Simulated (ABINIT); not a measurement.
## Beyond one shot: CsH (Fm-3m)

Wanted: G0W0 and self-consistent gaps of CsH (Fm-3m), with the cost of the cycles.

Program: ABINIT 10.8.3. Level of theory: LDA and many-body steps on it, plane waves. Results are calculated unless marked as measured.

The database entry behind the starting cell differs from later determinations by our own check (0.1 to 0.3 % short, probably kX units), so it need not match the best structure at ambient conditions.

## Step 1: The starting structure

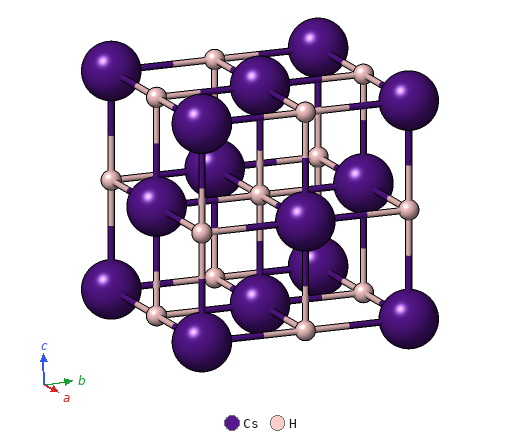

The cell as given, slightly off an axis (caesium purple, hydrogen pink). This picture shows the conventional cell, with its axes. Some periodic images of atoms are drawn too.

Structure file:

```cif
data_structure
_symmetry_space_group_name_H-M 'Fm-3m'
_symmetry_Int_Tables_number 225
_cell_length_a 6.3760
_cell_length_b 6.3760
_cell_length_c 6.3760
_cell_angle_alpha 90.000
_cell_angle_beta 90.000
_cell_angle_gamma 90.000
_cell_volume 259.21
loop_
_atom_site_label
_atom_site_type_symbol
_atom_site_symmetry_multiplicity
_atom_site_Wyckoff_symbol
_atom_site_fract_x
_atom_site_fract_y
_atom_site_fract_z
_atom_site_occupancy
Cs1 Cs 4 a 0.00000 0.00000 0.00000 1
H1 H 4 b 0.50000 0.00000 0.00000 1
```

The cell and positions come from the Crystallography Open Database and are kept as given unless a step says otherwise. Spin-orbit coupling is left out unless a step names it.

## Step 2: Empty states on the mesh, 4×4×4 mesh, 35 bands

This step: ABINIT 10.8.3; DFT, LDA, plane waves, norm-conserving pseudopotentials.

The sums over transitions need many empty states on a uniform mesh; this step solves for them.

Input file run.abi:

```
acell 3*1.0 Angstrom
rprim 
  -0.000000000000 3.188000000000 3.188000000000
  3.188000000000 -0.000000000000 3.188000000000
  3.188000000000 3.188000000000 -0.000000000000
ntypat 2
znucl 55 1
natom 2
typat 1 2
xred 
  0.000000000000 0.000000000000 0.000000000000
  0.500000000000 0.500000000000 0.500000000000
pp_dirpath "pseudos"
pseudos "Cs.upf, H.upf"
ecut 31
ngkpt 4 4 4
nshiftk 1
shiftk 0 0 0
kptopt 1
chksymbreak 0
iscf -2
irdden 1
istwfk *1
nband 35
nbdbuf 4
tolwfr 1e-09
nstep 60
prtvol 0
indata_prefix "in"
outdata_prefix "out"
tmpdata_prefix "tmp"
```

Command:

```sh
> OMP_NUM_THREADS=1 mpirun -n 4 abinit run.abi > log
```

Numbers of over 12 decimals in the logs are rounded to 6 here.

Output:

```text
.Version 10.8.3 of ABINIT. v10.8.2 released Aug 2026.

 Symmetries : space group Fm -3 m (#225); Bravais cF (face-center cubic)
[... echo of the input left out ...]
== DATASET  1 ==================================================================
-   mpi_nproc: 4, omp_nthreads: 1 (-1 if OMP is not activated)

--- !DatasetInfo
iteration_state: {dtset: 1, }
dimensions: {natom: 2, nkpt: 8, mband: 35, nsppol: 1, nspinor: 1, nspden: 1, mpw: 3647, }
cutoff_energies: {ecut:  31.0, pawecutdg:  -1.0, }
[...]
0.59317    0.59317    0.66074    0.66074    0.66074    0.68677    0.77389    0.77389
   0.77389    0.79049    0.79049    0.79049    0.87067    0.87067    0.87419    1.07738
   1.07739    1.07750    1.15063
 prteigrs : prtvol=0 or 1, do not print more k-points.

== END DATASET(S) ==============================================================
================================================================================

 -outvars: echo values of variables after computation  --------
            nband          35
             nkpt           8
          spgroup         225
 [... the other variables as echoed above ...]

 Calculation completed.
```

Wall time 8.5 s (4 MPI ranks of Arm Neoverse V1, shared host); peak memory 0.27 GiB; 34 s of CPU time.

This step gave:

```yaml
gap: 1.956 eV
k_of_the_valence_top: 0.5, 0, 0
k_of_the_conduction_bottom: 0.5, 0, 0
least_direct_gap: 1.956 eV
k_points_computed: 8
lowest_point_of_the_top_converged_band_above_the_valence_top: 22.04 eV
```

On this mesh the gap is 1.956 eV.

The density comes from a self-consistent run that is not shown.

## Step 3: Screening, 4×4×4 mesh, 31 bands, screening to 87.1 eV

The RPA dielectric matrix is built and inverted for each q.

This step: RPA screening on LDA, plane waves, norm-conserving pseudopotentials.

run.abi, as its differences from that of step 2:

```diff
@@ -20,10 +20,11 @@
 chksymbreak 0
-iscf -2
-irdden 1
 istwfk *1
-nband 35
-nbdbuf 4
-tolwfr 1e-09
-nstep 60
-prtvol 0
+occopt 1
+irdwfk 1
+optdriver 3
+nband 31
+ecuteps 3.2
+inclvkb 2
+awtr 1
+symchi 1
 indata_prefix "in"
```

Output:

```text
.Version 10.8.3 of ABINIT. v10.8.2 released Aug 2026.

 Symmetries : space group Fm -3 m (#225); Bravais cF (face-center cubic)
[... echo of the input left out ...]
== DATASET  1 ==================================================================
-   mpi_nproc: 4, omp_nthreads: 1 (-1 if OMP is not activated)

--- !DatasetInfo
iteration_state: {dtset: 1, }
dimensions: {natom: 2, nkpt: 8, mband: 31, nsppol: 1, nspinor: 1, nspden: 1, mpw: 3647, }
cutoff_energies: {ecut:  31.0, pawecutdg:  -1.0, }
electrons: {nelect:   1.00000000E+01, charge:   0.00000000E+00, occopt:   1.00000000E+00, tsmear:   1.00000000E-02, }

 SCREENING: Calculation of the susceptibility and dielectric matrices

 Based on a program developped by R.W. Godby, V. Olevano, G. Onida, and L. Reining.
 Incorporated in ABINIT by V. Olevano, G.-M. Rignanese, and M. Torrent.
.Using double precision arithmetic ; gwpc =  8

[... cell and pseudopotentials left out ...]
--------------------------------------------------------------------------------

 ==== K-mesh for the wavefunctions ====
 Number of points in the irreducible wedge :     8
[... list of points left out ...]
 Together with 48 symmetry operations and time-reversal symmetry
 yields    64 points in the full Brillouin Zone.

 ==== Q-mesh for the screening function ====
 Number of points in the irreducible wedge :     8
[... list of points left out ...]
 Together with 48 symmetry operations and time-reversal symmetry
 yields    64 points in the full Brillouin Zone.

 setmesh: FFT mesh size selected  =    27x   27x   27
          total number of points  =        19683

 vcoul_init : cutoff-mode = AUXILIARY_FUNCTION
 q-points for optical limit:   1
     1)      0.000010    0.000020    0.000030

- screening: taking advantage of time-reversal symmetry
- Maximum band index for partially occupied states nbvw = 5
- Remaining bands to be divided among processors   nbcw = 26
- Number of bands treated by each node ~6

 Number of electrons calculated from density =   10.0000; Expected =   10.0000
 average of density, n =  0.022867
 r_s =    2.1856
 omega_plasma =   14.5870 [eV]

 calculating chi0 at frequencies [eV] :
  1    0.000000E+00    0.000000E+00
  2    0.000000E+00    1.458696E+01

--------------------------------------------------------------------------------
  q-point number  1        q = ( 0.000000, 0.000000, 0.000000) [r.l.u.]
--------------------------------------------------------------------------------
[... chi0 elements left out ...]
 For q-point:  0.000010 0.000020 0.000030
  dielectric constant =   3.2386
  dielectric constant without local fields =   3.7527

  Average fulfillment of the sum rule on Im[epsilon] for q-point    1 :     55.68  [%]
[... wings left out ...]
  q-point number  2        q = ( 0.250000, 0.000000, 0.000000) [r.l.u.]
--------------------------------------------------------------------------------
[... chi0 elements left out ...]
  Average fulfillment of the sum rule on Im[epsilon] for q-point    2 :     87.04  [%]

 [... 6 further q-points ...]
```

Run time: 4.7 s. Hardware: 4 MPI ranks; peak memory 0.49 GiB; 18 s of CPU time.

Numbers from this step:

- ε∞ with local fields, on this mesh, along the program's q direction: 3.239
- the same without local fields: 3.753
- plasma frequency: 14.59 eV
- plane waves in the screening matrix: 113

Local fields lower ε∞ by 14 %.

## Step 4: G0W0

The self-energy is evaluated for the states that the input lists, and the levels follow from it, in one-shot runs by the linearised quasiparticle equation.

This step: G0W0 on LDA, plane waves, norm-conserving pseudopotentials.

run.abi, as its differences from that of step 3:

```diff
@@ -23,8 +23,17 @@
 irdwfk 1
-optdriver 3
+optdriver 4
 nband 31
+gwcalctyp 0
+ecutsigx 31
+symsigma 1
+nkptgw 2
+kptgw 
+  0.5000000000 0.0000000000 0.0000000000
+  0.0000000000 0.0000000000 0.0000000000
+bdgw 
+  3 8
+  2 8
 ecuteps 3.2
-inclvkb 2
-awtr 1
-symchi 1
+irdscr 1
+ppmodel 1
 indata_prefix "in"
```

Output:

```text
.Version 10.8.3 of ABINIT. v10.8.2 released Aug 2026.

 Symmetries : space group Fm -3 m (#225); Bravais cF (face-center cubic)
[... echo of the input left out ...]
== DATASET  1 ==================================================================
-   mpi_nproc: 4, omp_nthreads: 1 (-1 if OMP is not activated)

--- !DatasetInfo
iteration_state: {dtset: 1, }
dimensions: {natom: 2, nkpt: 8, mband: 31, nsppol: 1, nspinor: 1, nspden: 1, mpw: 3647, }
cutoff_energies: {ecut:  31.0, pawecutdg:  -1.0, }
electrons: {nelect:   1.00000000E+01, charge:   0.00000000E+00, occopt:   1.00000000E+00, tsmear:   1.00000000E-02, }

 SIGMA: Calculation of the GW corrections

 Based on a program developped by R.W. Godby, V. Olevano, G. Onida, and L. Reining.
 Incorporated in ABINIT by V. Olevano, G.-M. Rignanese, and M. Torrent.
.Using double precision arithmetic ; gwpc =  8

[... cell and pseudopotentials left out ...]
--------------------------------------------------------------------------------

 ==== K-mesh for the wavefunctions ====
 Number of points in the irreducible wedge :     8
[... list of points left out ...]
 Together with 48 symmetry operations and time-reversal symmetry
 yields    64 points in the full Brillouin Zone.

 ==== Q-mesh for screening function ====
 Number of points in the irreducible wedge :     8
[... list of points left out ...]
 Together with 48 symmetry operations and time-reversal symmetry
 yields    64 points in the full Brillouin Zone.

 vcoul_init : cutoff-mode = AUXILIARY_FUNCTION
 q-points for optical limit:   1
     1)      0.000010    0.000020    0.000030
 setmesh: FFT mesh size selected  =    45x   45x   45
          total number of points  =        91125

 Number of electrons calculated from density =   10.0000; Expected =   10.0000
 average of density, n =  0.022867
 r_s =    2.1856
 omega_plasma =   14.5870 [eV]

 === KS Band Gaps ===
  >>>> For spin  1
   Minimum direct gap =   1.9563 [eV], located at k-point      :   0.5000  0.0000  0.0000
   Fundamental gap    =   1.9563 [eV], Top of valence bands at :   0.5000  0.0000  0.0000
                                       Bottom of conduction at :   0.5000  0.0000  0.0000
 SIGMA fundamental parameters:
 PLASMON POLE MODEL  1
 number of plane-waves for SigmaX                 3647
 number of plane-waves for SigmaC and W            113
 number of plane-waves for wavefunctions          3647
 number of bands                                    31
 number of independent spin polarizations            1
 number of spinorial components                      1
 number of k-points in IBZ                           8
 number of q-points in IBZ                           8
 number of symmetry operations                      48
 number of k-points in BZ                           64
 number of q-points in BZ                           64
 number of frequencies for dSigma/dE                 9
 frequency step for dSigma/dE [eV]                0.25
 number of omega for Sigma on real axis              0
 max omega for Sigma on real axis  [eV]           0.00
 zcut for avoiding poles [eV]                     0.10

 EPSILON^-1 parameters (SCR file):
 dimension of the eps^-1 matrix on file            113
 dimension of the eps^-1 matrix used               113
 number of plane-waves for wavefunctions          3647
 number of bands                                    31
 number of q-points in IBZ                           8
 number of frequencies                               2
 number of real frequencies                          1
 number of imag frequencies                          1

 matrix elements of self-energy operator (all in [eV])

 Perturbative Calculation

--- !SelfEnergy_ee
iteration_state: {dtset: 1, }
kpoint     : [   0.500,    0.000,    0.000, ]
spin       : 1
KS_gap     :    1.956
QP_gap     :    3.947
Delta_QP_KS:    1.991
data: !SigmaeeData |
     Band     E0 <VxcDFT>   SigX SigC(E0)      Z dSigC/dE  Sig(E)    E-E0       E
        3  -6.239 -12.949 -17.428   2.736   0.785  -0.274 -14.317  -1.368  -7.608
        4  -6.239 -12.949 -17.428   2.736   0.785  -0.274 -14.317  -1.368  -7.608
        5   1.748 -10.145 -13.340   2.029   0.779  -0.283 -11.053  -0.909   0.839
        6   3.704  -6.808  -2.820  -2.692   0.835  -0.197  -5.726   1.082   4.786
        7   6.327  -8.086  -3.583  -2.795   0.826  -0.210  -6.675   1.411   7.738
        8   6.327  -8.086  -3.583  -2.795   0.826  -0.210  -6.675   1.411   7.738

--- !SelfEnergy_ee
iteration_state: {dtset: 1, }
kpoint     : [   0.000,    0.000,    0.000, ]
spin       : 1
KS_gap     :    6.878
QP_gap     :    9.348
Delta_QP_KS:    2.470
data: !SigmaeeData |
     Band     E0 <VxcDFT>   SigX SigC(E0)      Z dSigC/dE  Sig(E)    E-E0       E
[...]
6   6.764  -8.085  -3.323  -3.001   0.822  -0.217  -6.638   1.447   8.211
        7   6.764  -8.085  -3.323  -3.001   0.822  -0.217  -6.638   1.447   8.211
        8   6.764  -8.085  -3.323  -3.001   0.822  -0.217  -6.638   1.447   8.211

== END DATASET(S) ==============================================================
================================================================================

 -outvars: echo values of variables after computation  --------
           etotal      0.0000000000E+00
            nband          31
             nkpt           8
          spgroup         225
 [... the other variables as echoed above ...]

 Calculation completed.
```

Elapsed: 3.7 s, on 4 MPI ranks; peak memory 0.45 GiB.

This step gave:

- G0W0 gap on the points computed: 3.947 eV
- starting gap on the mesh: 1.956 eV
- k of the valence top: 0.5, 0, 0
- k of the conduction bottom: 0.5, 0, 0
- Z at the valence top: 0.779
- Z at the conduction bottom: 0.835
- least direct G0W0 gap on the computed points: 3.947 eV

The gap on the mesh goes from 1.96 eV to 3.95 eV, a correction of +1.99 eV.

## Step 5: QSGW, cycle 1

This step: QSGW on LDA, plane waves, norm-conserving pseudopotentials.

run.abi, as its differences from that of step 4:

```diff
@@ -25,12 +25,24 @@
 nband 31
-gwcalctyp 0
+gwcalctyp 28
 ecutsigx 31
-symsigma 1
-nkptgw 2
+symsigma 0
+nkptgw 8
 kptgw 
+  0.0000000000 0.0000000000 0.0000000000
+  0.2500000000 0.0000000000 0.0000000000
   0.5000000000 0.0000000000 0.0000000000
-  0.0000000000 0.0000000000 0.0000000000
+  0.2500000000 0.2500000000 0.0000000000
+  0.5000000000 0.2500000000 0.0000000000
+  -0.2500000000 0.2500000000 0.0000000000
+  0.5000000000 0.5000000000 0.0000000000
+  -0.2500000000 0.5000000000 0.2500000000
 bdgw 
-  3 8
-  2 8
+  1 11
+  1 11
+  1 11
+  1 11
+  1 11
+  1 11
+  1 11
+  1 11
 ecuteps 3.2
```

Output:

```text
.Version 10.8.3 of ABINIT. v10.8.2 released Aug 2026.

 Symmetries : space group Fm -3 m (#225); Bravais cF (face-center cubic)
[... echo of the input left out ...]
== DATASET  1 ==================================================================
-   mpi_nproc: 4, omp_nthreads: 1 (-1 if OMP is not activated)

--- !DatasetInfo
iteration_state: {dtset: 1, }
dimensions: {natom: 2, nkpt: 8, mband: 31, nsppol: 1, nspinor: 1, nspden: 1, mpw: 3647, }
cutoff_energies: {ecut:  31.0, pawecutdg:  -1.0, }
electrons: {nelect:   1.00000000E+01, charge:   0.00000000E+00, occopt:   1.00000000E+00, tsmear:   1.00000000E-02, }

 SIGMA: Calculation of the GW corrections

 Based on a program developped by R.W. Godby, V. Olevano, G. Onida, and L. Reining.
 Incorporated in ABINIT by V. Olevano, G.-M. Rignanese, and M. Torrent.
.Using double precision arithmetic ; gwpc =  8

[... cell and pseudopotentials left out ...]
--------------------------------------------------------------------------------

 ==== K-mesh for the wavefunctions ====
 Number of points in the irreducible wedge :     8
[... list of points left out ...]
 Together with 48 symmetry operations and time-reversal symmetry
 yields    64 points in the full Brillouin Zone.

 ==== Q-mesh for screening function ====
 Number of points in the irreducible wedge :     8
[... list of points left out ...]
 Together with 48 symmetry operations and time-reversal symmetry
 yields    64 points in the full Brillouin Zone.

 vcoul_init : cutoff-mode = AUXILIARY_FUNCTION
 q-points for optical limit:   1
     1)      0.000010    0.000020    0.000030
 setmesh: FFT mesh size selected  =    45x   45x   45
          total number of points  =        91125

 Number of electrons calculated from density =   10.0000; Expected =   10.0000
[...]
QP_gap     :    6.820
Delta_QP_KS:    2.732
data: !SigmaeeData |
     Band     E_DFT   <VxcDFT>   E(N-1)  <Hhartree>   SigX  SigC[E(N-1)]    Z     dSigC/dE  Sig[E(N)]  DeltaE  E(N)_pert E(N)_diago
[...]
--- !SelfEnergy_ee
iteration_state: {dtset: 1, }
kpoint     : [  -0.250,    0.500,    0.250, ]
spin       : 1
KS_gap     :    4.665
QP_gap     :    7.370
Delta_QP_KS:    2.705
data: !SigmaeeData |
     Band     E_DFT   <VxcDFT>   E(N-1)  <Hhartree>   SigX  SigC[E(N-1)]    Z     dSigC/dE  Sig[E(N)]  DeltaE  E(N)_pert E(N)_diago
[...]
10    10.317    -8.105    10.317    18.422    -2.880    -3.316     1.000     0.000    -6.196     1.909    12.226    12.232
       11    10.317    -8.105    10.317    18.422    -2.880    -3.316     1.000     0.000    -6.196     1.909    12.226    12.232

 New Fermi energy :        1.025907E-01 Ha ,    2.791635E+00 eV
 New Exchange energy :    -3.204620E+00 Ha ,   -8.720214E+01 eV

 === QP Band Gaps ===
  >>>> For spin  1
   Minimum direct gap =   4.4200 [eV], located at k-point      :   0.5000  0.0000  0.0000
   Fundamental gap    =   4.4200 [eV], Top of valence bands at :   0.5000  0.0000  0.0000
                                       Bottom of conduction at :   0.5000  0.0000  0.0000

 writing QP data on file : out_QPS

 Convergence of QP corrections
 >>>>> For spin  1 <<<<<
.  kptgw no:  1; Maximum DeltaE = (   2.353   0.223) for band index:  1
.  kptgw no:  2; Maximum DeltaE = (   2.400   0.417) for band index:  1
.  kptgw no:  3; Maximum DeltaE = (   2.272   0.330) for band index:  1
[...]
.  kptgw no:  7; Maximum DeltaE = (   2.258   0.001) for band index: 11
.  kptgw no:  8; Maximum DeltaE = (   2.346   0.318) for band index:  1

== END DATASET(S) ==============================================================
================================================================================

 -outvars: echo values of variables after computation  --------
           etotal      0.0000000000E+00
            nband          31
             nkpt           8
          spgroup         225
 [... the other variables as echoed above ...]

 Calculation completed.
```

Elapsed: 31 s, on 4 MPI ranks; peak memory 1.1 GiB; 2.1 min of CPU time.

This step gave:

| Property | Result |
| --- | --- |
| quasiparticle gap on the mesh | 4.42 eV |
| gap of the density functional on the mesh | 1.956 eV |
| k of the valence top | 0.5, 0, 0 |
| k of the conduction bottom | 0.5, 0, 0 |
| Z at the valence top | 1 |
| Z at the conduction bottom | 1 |
| least direct quasiparticle gap on the computed points | 4.42 eV |

Against G0W0 in ABINIT (4×4×4 mesh, 31 bands, screening to 87.1 eV, Godby-Needs plasmon pole), the gap moves by +0.473 eV.

(Part 1 of 4 ends here.)

[Paths, hosts, dates, memory and timing lines, banners, echoed tables and standing remarks are left out of the program output.]

[Logs are printed without paths, hosts, clocks, repeated set-up lines and the standing remarks that a program may print on its own settings, such as how far it seeks lower states.]

[Runs of the session that timed out or met a known fault of the program may be left out.]

[Hosts, paths, dates, database ids (printed as entryN), source tags and the programs' standing remarks are cut or masked in the printed files.]

[G0W0 gaps are taken among the corrected bands and points alone; a level outside them can change the order at an edge.]

[Where the unnamed code stands beside ABINIT at settings called matched, ABINIT's density can come from a denser mesh and the files from another edition; pairs whose starting gaps differed by over 0.03 eV were left out, so agreement reads better than it is.]
